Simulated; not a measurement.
# Which axis? Three views of SnS₂

SnS₂, hexagonal, space group P6₃mc (No. 186), a = 3.630 Å and c = 11.432 Å. Cell and atoms were relaxed with LDA.

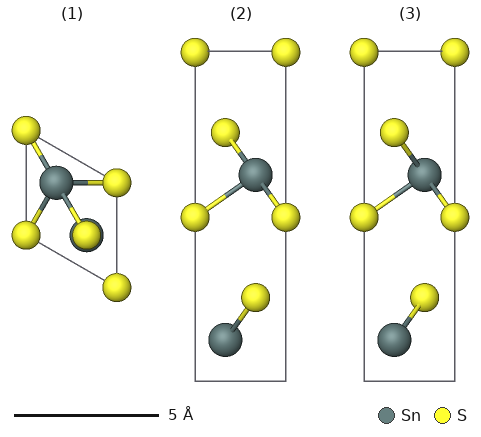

**Which panel looks down c?** Panel (1). Down c the outline of a hexagonal cell is a rhombus with angles of 60° and 120°, 3.63 Å on a side. The other two show rectangles of 3.14 by 11.43 Å, since a and b make an angle of 120° and so one of them is seen foreshortened.

Atoms that lie behind one another merge in such a view: the 12 balls drawn show at 8 places down a, 8 places down b and 6 places down c.

This is not the usual form of SnS₂, which has the space group P3̄m1.

Measured cost: 12 s on 4 threads of Arm Neoverse V1, shared host (cell relaxation, LDA, SnS2, 6 atoms, k-mesh 9×9×2, cutoff 420 eV).
